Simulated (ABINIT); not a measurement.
# Electron bands of PbS

PbS, orthorhombic, space group Cmcm (No. 63), with a = 4.160 Å, b = 11.983 Å and c = 4.279 Å. The plot shows bands calculated in ABINIT with the LDA functional (a plane-wave cutoff of 653 eV). Dots are the computed points. Zero is the top of the valence band.

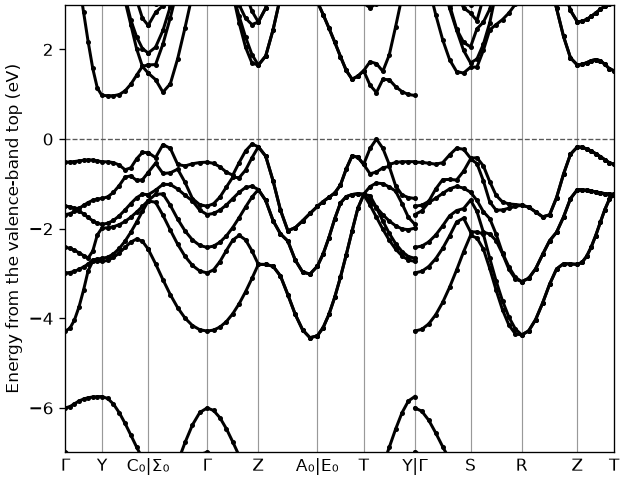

## Read from the plot

1. Where on the path is the highest filled state?
2. Where is the bottom of the conduction band?
3. Is the gap on this path direct, and how large is it?

## Answers

1. Between T and Y (about 25 % of the way from T).
2. Between Y and C₀ (about 25 % of the way from Y).
3. Indirect, 0.97 eV; the smallest vertical gap is 1.04 eV.

Gaps from LDA tend to fall short of measured ones, often by a third or more. No spin–orbit coupling is included, which for Pb changes the bands noticeably.

Wall times in the study that this comes from, which may hold more runs than are used here (ABINIT, LDA, PbS, 4 atoms, cutoff 24 Ha), all on 4 MPI ranks of Arm Neoverse V1, shared host:

| run | k-mesh | wall time |
| --- | --- | --- |
| SCF | 6×6×6 | 68 s |
| bands | – | 53 s |

Each time is that of one step. Some steps read the files of earlier runs, which need not all be listed here.
